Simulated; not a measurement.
# Ge: a test of stability by relaxation and further scans, part 2 of 2

This session takes Ge and sets out to break the symmetry and see whether a relaxation comes back and disturb the structure and relax it again.

DFT r2SCAN, scalar-relativistic, plane waves, PAW.

## (8) Relaxing from there

File input.yaml:

```yaml
crystal:
  lattice:
    - [3.9956487014, 0.0, 0.0]
    - [-1.9978243507, 3.46033328, 0.0]
    - [0.0, 0.0, 6.6027109586]
  atoms:
    - { symbol: Ge, position: [0.6789798016, 0.4377325445, -0.0072182773] }
    - { symbol: Ge, position: [0.4181535633, 0.6457248482, 0.6091032015] }
    - { symbol: Ge, position: [0.6763483704, 0.312578931, 0.4784193096] }
    - { symbol: Ge, position: [0.2265182647, 0.6039636764, 0.9196957662] }
basis:
  ecutwfc: 500
kpoints:
  mp_grid: { grid: [12, 12, 6] }
hamiltonian:
  xc: r2scan
scf:
  occupations: { method: gaussian, width: 0.03 }
output:
  forces: true
  stress: true
  eigenvalues: true
relax:
  adjacent_minimum: "off"
  f_tol: 0.01
  max_steps: 80
  cell: { stress_tol: 0.1 }
```

Run with:

```bash
$ dft run input.yaml --threads 2 --pin off --max-ram 5120MiB --backend cpu --events-out ev --progress --plain --runs-dir out
```

Standard output:

```text
Warning: RAYON_NUM_THREADS=2 ignored (pool sized by the plan → 2); use --threads N
Engine: dft, x86_64-unknown-linux-gnu
Pseudopotentials: kind: paw
Pseudopotential: Ge, paw, valence charge 14, recommended cutoff 500 eV (meta_gga), Ge.paw
Functional definition: r2SCAN
  parameter k0 = 0.174
  parameter k1 = 0.065
  parameter a1 = 4.9479
  exchange = r2scan_x(k0 = k0, k1 = k1, a1 = a1)
  correlation = r2scan_c
Crystal: 4 atoms, lattice volume = 91.291 Å³
Basis set: ecut = 500 eV, 2311 PW (Γ), exchange–correlation on 120×120×200 points (64 copies of the dense FFT grid, shifted against one another)
Bands: 34, of which v1, the nominal top of the filled ones, is band 28 counted from 1 (27 counted from 0)
Symmetry: 1 space group operations
Space group: P1 (ITA 1), of the structure as read, at distance tolerance 4.5e-5 Å
k-points: 436 of 864 (time reversal used)
Non-local potential: Ge, projectors of the file, l = 0: 2, l = 1: 2, l = 2: 3, l = 3: 1
PAW form: soft (Blöchl's): semilocal exchange-correlation on the pseudo side does not see the compensation charge
PAW frozen core: Ge, regenerated for the run's functional (the file was generated under x = pbe(κ = 0.804, μ = 0.2195149727645171), c = pbe(β = 0.06672455060314922))
PAW one-centre angular grid: Ge, 590 points (default); XC on 160 Gauss nodes
Initial density: superposition of atomic densities (neutral atoms: chi_scale 0, normalization atom), corrected by the library's trained network
Initial wavefunctions: pseudopotential atomic-orbital guess
Functional: x = r2scan, c = r2scan; τ floored in thin density (d = 2e-4 eV/Å³)
SCF iter   1: F=—  HF=-17207.234141 eV  |F-HF|=—  |Δ(HF+E_count)|=         —  Δρ=6.58e-3  dr2=2.74e-2  dr2_τ=1.66e-2  ethr=1.77e-3  ⟨swp⟩=6.4  Hψ=58705  notcnv=0  defer=33
preconditioner: auto → LDOS  [metal: Δε(μ)=0.008 eV  Ē_g=23.633 eV  σ=0.030 eV  W_gap=0.15  n_scr=22 (ndim 8)  ℏωp=29.1 eV  f_vac=0.092  D(μ)=1.53/eV (n_scr^D=2)  β→1.0]
SCF iter   2: F=—  HF=-17207.276426 eV  |F-HF|=—  |Δ(HF+E_count)|=   4.23e-2  Δρ=4.58e-3  dr2=1.44e-2  dr2_τ=2.38e-4  ethr=4.89e-5  ⟨swp⟩=3.0  Hψ=34335  notcnv=0  defer=597
SCF iter   3: F=—  HF=-17207.259736 eV  |F-HF|=—  |Δ(HF+E_count)|=   1.67e-2  Δρ=9.69e-4  dr2=5.51e-4  dr2_τ=7.05e-6  ethr=2.57e-5  ⟨swp⟩=2.0  Hψ=28455  notcnv=0  defer=597
SCF iter   4: F=—  HF=-17207.260065 eV  |F-HF|=—  |Δ(HF+E_count)|=   3.29e-4  Δρ=1.82e-4  dr2=8.06e-5  dr2_τ=1.09e-6  ethr=9.84e-7  ⟨swp⟩=2.0  Hψ=24275  notcnv=0  defer=597
SCF iter   5: F=—  HF=-17207.260054 eV  |F-HF|=—  |Δ(HF+E_count)|=   1.09e-5  Δρ=7.47e-5  dr2=4.17e-6  dr2_τ=9.40e-8  ethr=1.44e-7  ⟨swp⟩=2.7  Hψ=23399  notcnv=0  defer=597
SCF iter   6: F=—  HF=-17207.260058 eV  |F-HF|=—  |Δ(HF+E_count)|=   3.99e-6  Δρ=1.97e-5  dr2=6.44e-7  dr2_τ=7.91e-9  ethr=7.44e-9  ⟨swp⟩=2.0  Hψ=23260  notcnv=0  defer=597
SCF iter   7: F=-17207.260058 eV  HF=-17207.260058 eV  |F-HF|=3.29e-9  |Δ(HF+E_count)|=   3.07e-7  Δρ=6.39e-6  dr2=4.79e-8  dr2_τ=7.95e-10  ethr=1.79e-10  ⟨swp⟩=10.2  Hψ=66124  notcnv=0
SCF 1 converged in 7 iterations: F = -17207.260058 eV  dr2 = 4.79e-8
relax step   1: F+E_penalty+E_count = -17207.26005799 eV  Δ(F+E_penalty+E_count) = +0.000e0 eV  max|allowed force component| = 5.176e0 eV/Å  Δτ_max = 0.0000 Å  P = +15.643 GPa  Ω = 91.291 Å³  (7 SCF iters, dr2 threshold 1.00e-7 eV, accepted)
Crystal: 4 atoms, lattice volume = 93.547 Å³
Basis set: ecut = 500 eV, 2379 PW (Γ), exchange–correlation on 120×120×200 points (64 copies of the dense FFT grid, shifted against one another)
Initial density: handed on by an earlier stage of this run
Initial wavefunctions: those handed on with the density
iter 1 solved again at ethr=3.37e-4 eV; its pass at ethr=3.10e-3 eV (dr2=1.89e-1 eV) is discarded
SCF iter   1: F=—  HF=-17209.288721 eV  |F-HF|=—  |Δ(HF+E_count)|=         —  Δρ=1.30e-2  dr2=1.91e-1  dr2_τ=3.15e-1  ethr=3.37e-4  ⟨swp⟩=1.1  Hψ=76994  notcnv=0
preconditioner: auto → LDOS  [metal: Δε(μ)=0.025 eV  Ē_g=23.376 eV  σ=0.030 eV  W_gap=0.44  n_scr=22 (ndim 8)  ℏωp=28.7 eV  f_vac=0.083  D(μ)=0.51/eV (n_scr^D=2)  β→1.0]
SCF iter   2: F=—  HF=-17209.768189 eV  |F-HF|=—  |Δ(HF+E_count)|=   4.79e-1  Δρ=1.01e-2  dr2=3.30e-1  dr2_τ=2.08e-3  ethr=3.37e-4  ⟨swp⟩=4.8  Hψ=34687  notcnv=0  defer=8
SCF iter   3: F=—  HF=-17209.682297 eV  |F-HF|=—  |Δ(HF+E_count)|=   8.59e-2  Δρ=2.93e-3  dr2=7.67e-3  dr2_τ=4.94e-5  ethr=3.37e-4  ⟨swp⟩=4.0  Hψ=33408  notcnv=0  defer=500
SCF iter   4: F=—  HF=-17209.683010 eV  |F-HF|=—  |Δ(HF+E_count)|=   7.13e-4  Δρ=6.21e-4  dr2=5.73e-4  dr2_τ=1.57e-5  ethr=1.37e-5  ⟨swp⟩=2.0  Hψ=27829  notcnv=0  defer=575
SCF iter   5: F=—  HF=-17209.682869 eV  |F-HF|=—  |Δ(HF+E_count)|=   1.41e-4  Δρ=2.18e-4  dr2=6.41e-5  dr2_τ=5.81e-7  ethr=1.02e-6  ⟨swp⟩=2.0  Hψ=26463  notcnv=0  defer=575
SCF iter   6: F=—  HF=-17209.682857 eV  |F-HF|=—  |Δ(HF+E_count)|=   1.21e-5  Δρ=4.89e-5  dr2=2.32e-6  dr2_τ=2.96e-8  ethr=1.15e-7  ⟨swp⟩=2.0  Hψ=26499  notcnv=0  defer=575
SCF iter   7: F=-17209.682857 eV  HF=-17209.682857 eV  |F-HF|=1.19e-7  |Δ(HF+E_count)|=   3.60e-7  Δρ=1.65e-5  dr2=2.50e-7  dr2_τ=4.88e-9  ethr=7.14e-10  ⟨swp⟩=10.1  Hψ=69893  notcnv=0
SCF 2 converged in 7 iterations: F = -17209.682857 eV  dr2 = 2.50e-7
relax step   2: F+E_penalty+E_count = -17209.68285677 eV  Δ(F+E_penalty+E_count) = -2.423e0 eV  max|allowed force component| = 3.007e0 eV/Å  Δτ_max = 0.1947 Å  P = +4.201 GPa  Ω = 93.547 Å³  energy of the carried Pulay correction = -6.283e-4 eV  (7 SCF iters, dr2 threshold 4.00e-7 eV, accepted)
Crystal: 4 atoms, lattice volume = 92.793 Å³
Basis set: ecut = 500 eV, 2367 PW (Γ), exchange–correlation on 120×120×200 points (64 copies of the dense FFT grid, shifted against one another)
iter 1 solved again at ethr=1.47e-4 eV; its pass at ethr=3.10e-3 eV (dr2=8.25e-2 eV) is discarded
SCF iter   1: F=—  HF=-17210.634236 eV  |F-HF|=—  |Δ(HF+E_count)|=         —  Δρ=1.23e-2  dr2=8.32e-2  dr2_τ=2.96e-1  ethr=1.47e-4  ⟨swp⟩=1.2  Hψ=79865  notcnv=0
preconditioner: auto → Resta (q_TF=auto, 2.508 Å⁻¹)  ε∞=2.5  [insulator: Δε(μ)=0.053 eV  Ē_g=23.379 eV  σ=0.030 eV  W_gap=0.56  n_scr=22 (ndim 8)  ℏωp=28.8 eV  f_vac=0.068  D(μ)=0.26/eV (n_scr^D=0)  ε∞_Penn≈2.5]
SCF iter   2: F=—  HF=-17210.999747 eV  |F-HF|=—  |Δ(HF+E_count)|=   3.66e-1  Δρ=7.00e-3  dr2=1.85e-2  dr2_τ=2.96e-4  ethr=1.47e-4  ⟨swp⟩=4.0  Hψ=31946  notcnv=0  defer=56
SCF iter   3: F=—  HF=-17211.003749 eV  |F-HF|=—  |Δ(HF+E_count)|=   4.00e-3  Δρ=3.49e-3  dr2=5.01e-3  dr2_τ=4.21e-5  ethr=3.31e-5  ⟨swp⟩=2.0  Hψ=18111  notcnv=0  defer=15
SCF iter   4: F=—  HF=-17211.006180 eV  |F-HF|=—  |Δ(HF+E_count)|=   2.43e-3  Δρ=3.67e-4  dr2=1.29e-4  dr2_τ=2.47e-6  ethr=8.94e-6  ⟨swp⟩=2.0  Hψ=20919  notcnv=0  defer=19
SCF iter   5: F=—  HF=-17211.006161 eV  |F-HF|=—  |Δ(HF+E_count)|=   1.90e-5  Δρ=1.62e-4  dr2=2.07e-5  dr2_τ=2.51e-7  ethr=2.30e-7  ⟨swp⟩=2.0  Hψ=24181  notcnv=0  defer=19
SCF iter   6: F=—  HF=-17211.006157 eV  |F-HF|=—  |Δ(HF+E_count)|=   4.58e-6  Δρ=5.20e-5  dr2=3.62e-6  dr2_τ=3.79e-8  ethr=3.70e-8  ⟨swp⟩=2.0  Hψ=23935  notcnv=0  defer=19
SCF iter   7: F=-17211.006158 eV  HF=-17211.006158 eV  |F-HF|=1.12e-7  |Δ(HF+E_count)|=   1.58e-6  Δρ=1.51e-5  dr2=2.86e-7  dr2_τ=2.12e-9  ethr=7.14e-10  ⟨swp⟩=3.3  Hψ=60099  notcnv=0
SCF 3 converged in 7 iterations: F = -17211.006158 eV  dr2 = 2.86e-7
relax step   3: F+E_penalty+E_count = -17211.00615842 eV  Δ(F+E_penalty+E_count) = -1.323e0 eV  max|allowed force component| = 1.898e0 eV/Å  Δτ_max = 0.1948 Å  P = +0.118 GPa  Ω = 92.793 Å³  energy of the carried Pulay correction = -4.198e-4 eV  (7 SCF iters, dr2 threshold 4.00e-7 eV, accepted)
[... 12 lines left out ...]
relax step   4: F+E_penalty+E_count = -17211.43809894 eV  Δ(F+E_penalty+E_count) = -4.319e-1 eV  max|allowed force component| = 9.488e-1 eV/Å  Δτ_max = 0.2000 Å  P = +1.751 GPa  Ω = 89.307 Å³  energy of the carried Pulay correction = +5.653e-4 eV  (7 SCF iters, dr2 threshold 4.00e-7 eV, accepted)
[... 12 lines left out ...]
relax step   5: F+E_penalty+E_count = -17211.52154918 eV  Δ(F+E_penalty+E_count) = -8.345e-2 eV  max|allowed force component| = 3.713e-1 eV/Å  Δτ_max = 0.1348 Å  P = +0.409 GPa  Ω = 90.663 Å³  energy of the carried Pulay correction = +1.777e-4 eV  (7 SCF iters, dr2 threshold 4.00e-7 eV, accepted)
[... 10 lines left out ...]
relax step   6: F+E_penalty+E_count = -17211.55687012 eV  Δ(F+E_penalty+E_count) = -3.532e-2 eV  max|allowed force component| = 1.171e-2 eV/Å  Δτ_max = 0.0465 Å  P = +0.221 GPa  Ω = 90.999 Å³  energy of the carried Pulay correction = +8.233e-5 eV  (6 SCF iters, dr2 threshold 4.00e-7 eV, accepted)
[... 8 lines left out ...]
relax step   7: F+E_penalty+E_count = -17211.55701556 eV  Δ(F+E_penalty+E_count) = -1.454e-4 eV  max|allowed force component| = 1.285e-3 eV/Å  Δτ_max = 0.0020 Å  P = +0.021 GPa  Ω = 91.250 Å³  energy of the carried Pulay correction = +1.143e-5 eV  (4 SCF iters, dr2 threshold 1.69e-7 eV, accepted)
Initial wavefunctions: pseudopotential atomic-orbital guess (no wavefunctions were taken with the density)
iter 1 solved again at ethr=2.55e-7 eV; its pass at ethr=3.10e-3 eV (dr2=1.43e-4 eV) is discarded
SCF iter   1: F=—  HF=-17211.557004 eV  |F-HF|=—  |Δ(HF+E_count)|=         —  Δρ=1.49e-5  dr2=1.31e-7  dr2_τ=1.91e-9  ethr=2.55e-7  ⟨swp⟩=3.0  Hψ=88810  notcnv=0
preconditioner: auto → Resta (q_TF=auto, 2.515 Å⁻¹)  ε∞=2.5  [insulator: Δε(μ)=0.098 eV  Ē_g=23.375 eV  σ=0.030 eV  W_gap=0.98  n_scr=22 (ndim 8)  ℏωp=29.1 eV  f_vac=0.073  D(μ)=0.01/eV (n_scr^D=0)  ε∞_Penn≈2.5]
SCF iter   2: F=—  HF=-17211.557004 eV  |F-HF|=—  |Δ(HF+E_count)|=   2.69e-7  Δρ=8.57e-6  dr2=4.16e-8  dr2_τ=2.17e-10  ethr=2.33e-10  ⟨swp⟩=2.2  Hψ=26958  notcnv=0
SCF iter   3: F=—  HF=-17211.557004 eV  |F-HF|=—  |Δ(HF+E_count)|=   1.01e-8  Δρ=1.06e-6  dr2=1.08e-9  dr2_τ=2.53e-11  ethr=7.43e-11  ⟨swp⟩=3.0  Hψ=27032  notcnv=0
SCF iter   4: F=—  HF=-17211.557004 eV  |F-HF|=—  |Δ(HF+E_count)|=  3.27e-11  Δρ=4.22e-7  dr2=1.92e-10  dr2_τ=2.87e-12  ethr=1.00e-12  ⟨swp⟩=5.4  Hψ=56605  notcnv=0
SCF iter   5: F=-17211.557004 eV  HF=-17211.557004 eV  |F-HF|=1.46e-11  |Δ(HF+E_count)|=  3.64e-11  Δρ=1.62e-7  dr2=2.31e-11  dr2_τ=2.52e-13  ethr=1.00e-12  ⟨swp⟩=4.0  Hψ=44367  notcnv=0
SCF 8 converged in 5 iterations: F = -17211.557004 eV  dr2 = 2.31e-11
relax step   8: F+E_penalty+E_count = -17211.55700360 eV  Δ(F+E_penalty+E_count) = +1.196e-5 eV  max|allowed force component| = 1.249e-3 eV/Å  Δτ_max = 0.0000 Å  P = +0.027 GPa  Ω = 91.250 Å³  stress off target by 3.15e-2 GPa  SCF on the basis re-selected at this cell (its energy is not comparable with the rows above)  (5 SCF iters)
basis re-selected at this cell: Δ(F+E_penalty+E_count) = +1.196e-5 eV, ΔP = +0.005 GPa vs the last step (what re-selecting the basis moved, of the pressure what is left beyond the Pulay correction that the steps carried, after the strain that the cell walked since its last selection, with what the two solves' SCF thresholds leave and, on support functions, any second-order correction that the steps lacked; it is no measure of the basis error at this ecutwfc). This SCF's stress stands 3.15e-2 GPa from its target on what of the cell is left free (relax.cell.stress_tol is 1.00e-1 GPa) and its largest allowed force component is 1.25e-3 eV/Å (relax.f_tol is 1.00e-2 eV/Å): within both
SCF converged after 5 iterations
Free energy (F): -17211.557004 eV
Harris-Foulkes:  -17211.557004 eV  (|F-HF|=1.46e-11)
Internal energy: -17211.557000 eV  (E = F + TS)
E sigma→0 (E₀):  -17211.557002 eV
Entropy (-TS):   -0.000004 eV (-0.001 meV/atom)
Fermi energy:    8.509618 eV
--- Per-component energies (eV) ---
  E_band       = -640.371842
  E_kinetic    = 444.031190
  E_local      = -9924.480566  (includes V_loc(G=0)·N_el)
  E_nonlocal   = 1680.110484
  E_hartree    = 4359.600524
  E_xc         = -276.370448
  E_vxc        = -271.570749  (∫ρ·V_xc dr)
  E_paw        = -8136.692195  (= ΣΔE_a)
  E_vpaw       = -1302.908004  (= ΣTr[D̂ρ^β])
  E_aug_tail   = 0.000066  (compensation charges beyond the density's cutoff)
  E_vtau       = 15.244682  (kinetic-family band-sum trace: ∫τ·v_τ [+ j·A + Jᵃ·Aᵃ] dr)
  E_ewald      = -5353.412993
  E_core_change = -4.343063  (= ΣΔE_core)
  E_smearing   = -0.000004  (= −TS)
  E_closure    = -0.000000  (closes the sum)
  Σ components = -17211.557004   (vs F -17211.557004, Δ=0.00e0)
--- Forces (eV/Å), atoms counted from 1 ---
  atom   1  Ge    -0.00021028    -0.00049055    -0.00048838
  atom   2  Ge     0.00051293     0.00026767    -0.00117722
  atom   3  Ge    -0.00124947     0.00028864     0.00061190
  atom   4  Ge     0.00094681    -0.00006578     0.00105370
  max |Σ_I F_I| component: 1.34e-8 eV/Å
--- Stress (GPa, compression-positive) ---
        0.024115      -0.004981       0.000519
       -0.004981       0.023937      -0.000029
        0.000519      -0.000029       0.031480
  P = ⅓ Tr σ = 0.0265 GPa (0.265 kbar)
--- Band table (eV; the first three rows and the last of 436) ---
  k-point 0: bands = ["-17.1669", "-17.1669", "-17.1267", "-17.1264", "-17.1263", "-17.1137", "-17.0985", "-17.0985", "-17.0430", "-17.0429", "-16.9100", "-16.9100", "-16.9007", "-16.8850", "-16.8792", "-16.8791", "-16.8555", "-16.8555", "-16.8279", "-16.8278", "-4.9735", "-2.8340", "0.4536", "6.7786", "6.7800", "8.1580", "8.4569", "8.4584", "8.5560", "8.7391", "10.7668", "10.7669", "11.2691", "13.1683"]
  k-point 1: bands = ["-17.1649", "-17.1649", "-17.1310", "-17.1310", "-17.1255", "-17.1143", "-17.0934", "-17.0934", "-17.0467", "-17.0467", "-16.9073", "-16.9073", "-16.9001", "-16.8864", "-16.8807", "-16.8806", "-16.8537", "-16.8537", "-16.8297", "-16.8296", "-4.8859", "-3.1116", "0.9093", "6.6977", "6.8560", "6.8575", "8.2716", "8.2730", "8.6468", "9.8366", "10.9549", "10.9549", "11.3902", "12.9679"]
  k-point 2: bands = ["-17.1592", "-17.1591", "-17.1405", "-17.1405", "-17.1225", "-17.1159", "-17.0824", "-17.0824", "-17.0565", "-17.0565", "-16.9005", "-16.9005", "-16.8979", "-16.8899", "-16.8852", "-16.8852", "-16.8485", "-16.8485", "-16.8346", "-16.8346", "-4.6265", "-3.6677", "1.9953", "4.9992", "7.0819", "7.0833", "7.8648", "7.8663", "8.9141", "9.8200", "11.3929", "11.3930", "12.4926", "12.4927"]
  k-point 435: bands = ["-17.1636", "-17.1636", "-17.1595", "-17.1594", "-17.1024", "-17.1024", "-17.0579", "-17.0578", "-17.0221", "-17.0221", "-16.9295", "-16.9294", "-16.9123", "-16.9123", "-16.9041", "-16.9041", "-16.8321", "-16.8321", "-16.8238", "-16.8237", "-2.2311", "-2.2309", "0.1954", "0.1956", "5.6754", "5.6756", "5.8049", "5.8050", "9.0934", "9.0935", "10.7300", "10.7302", "14.8185", "14.8186"]
--- Relaxed structure (7 steps of the walk, 7 accepted, 1 SCFs on fresh bases) ---
  F+E_penalty+E_count = -17211.55700360 eV   max|allowed force component| = 1.249e-3 eV/Å   (the final SCF, on the basis selected at the relaxed cell)
  cell:  # Å, volume = 91.2504 Å³
    - [3.9950813306933264, 0.0002284538079526612, -1.2093491552347309e-5]
    - [-1.9973428185453854, 3.4597192443396394, 1.081762956272196e-7]
    - [-1.998419660177889e-5, -1.1331468565250875e-5, 6.6016702910630585]
  atoms:
    - { symbol: Ge, position: [0.666626754292113, 0.33342668927283187, 0.06297528306730833] }
    - { symbol: Ge, position: [0.3333723262895874, 0.6665765306326246, 0.5629823268261741] }
    - { symbol: Ge, position: [0.6667443064721676, 0.33324318015512355, 0.43702331075951917] }
    - { symbol: Ge, position: [0.33325661294613224, 0.6667536000394205, 0.9370190793469985] }
```

Run time: 12 min. Hardware: 2 threads of Oxide Virtual Turin-like (Zen 5), shared host; peak memory 1.6 GiB.

The steps of the relaxation:

| step | E - E(step 1) (eV/cell) | largest force component (eV/Å) | pressure (GPa) | volume (Å³) |
| --- | --- | --- | --- | --- |
| 1 | 0.0000 | 5.1764 | 15.64 | 91.29 |
| 2 | -2.4228 | 3.0066 | 4.20 | 93.55 |
| 3 | -3.7461 | 1.8983 | 0.12 | 92.79 |
| 4 | -4.1780 | 0.9488 | 1.75 | 89.31 |
| 5 | -4.2615 | 0.3713 | 0.41 | 90.66 |
| 6 | -4.2968 | 0.0117 | 0.22 | 91.00 |
| 7 | -4.2970 | 0.0013 | 0.02 | 91.25 |
| 8 | -4.2969 | 0.0012 | 0.03 | 91.25 |

Step 1 is the start. Step 8 repeats the geometry before it on a plane-wave basis chosen anew for that cell, so its energy need not be comparable with the rows above.

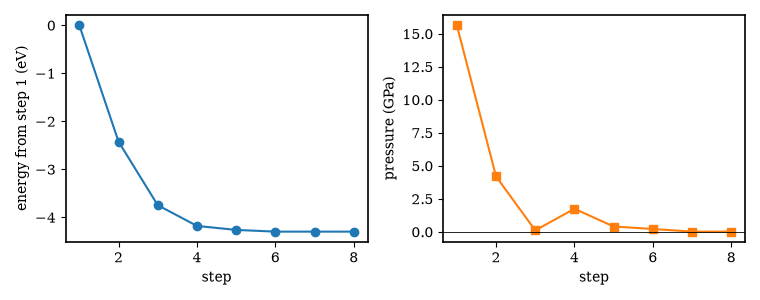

Energy and pressure along the relaxation.

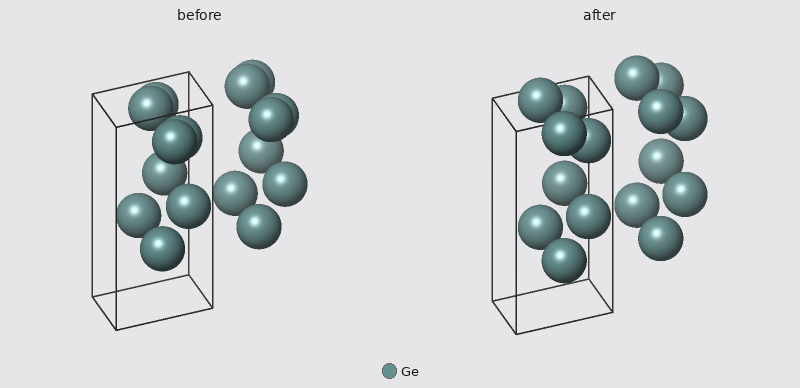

The structure before (left) and after (right) the relaxation, drawn at the same scale.

|  | before | after | change |
| --- | --- | --- | --- |
| a (Å) | 3.996 | 3.995 | 0.0 % |
| b (Å) | 3.996 | 3.995 | 0.0 % |
| c (Å) | 6.603 | 6.602 | 0.0 % |
| volume (Å³/atom) | 22.82 | 22.81 | 0.0 % |
| shortest distance (Å) | 2.002 | 2.452 | +22.5 % |
| space group (0.01 Å) | P1 | P6_3/mmc | changed |

## (9) Results

This closing draws on all 2 parts. Changes of volume or cell count from the first structure of part 1.

| quantity | value |
| --- | --- |
| cost of the disturbance (test of stability by relaxation, step 3) | 40.8 meV/atom |
| end of the relaxation, from the reference (test of stability by relaxation, step 3) | +0.0 meV/atom |
| final space group (test of stability by relaxation, step 3) | P6_3/mmc (tolerance 0.05 Å; reference P6_3/mmc) |
| volume change (test of stability by relaxation, step 3) | -0.00 % |
| cost of the disturbance (symmetry broken, then relaxed, step 6) | 1074.2 meV/atom |
| end of the relaxation, from the reference (symmetry broken, then relaxed, step 6) | +0.0 meV/atom |
| final space group (symmetry broken, then relaxed, step 6) | P6_3/mmc (tolerance 0.05 Å; reference P6_3/mmc) |
| volume change (symmetry broken, then relaxed, step 6) | -0.04 % |

In words: Test of stability by relaxation, step 3: it comes back to the reference (within 1.5 meV/atom), so the structure resists this disturbance. Symmetry broken, then relaxed, step 6: it comes back to the reference (within 1.5 meV/atom), so the structure resists this disturbance.
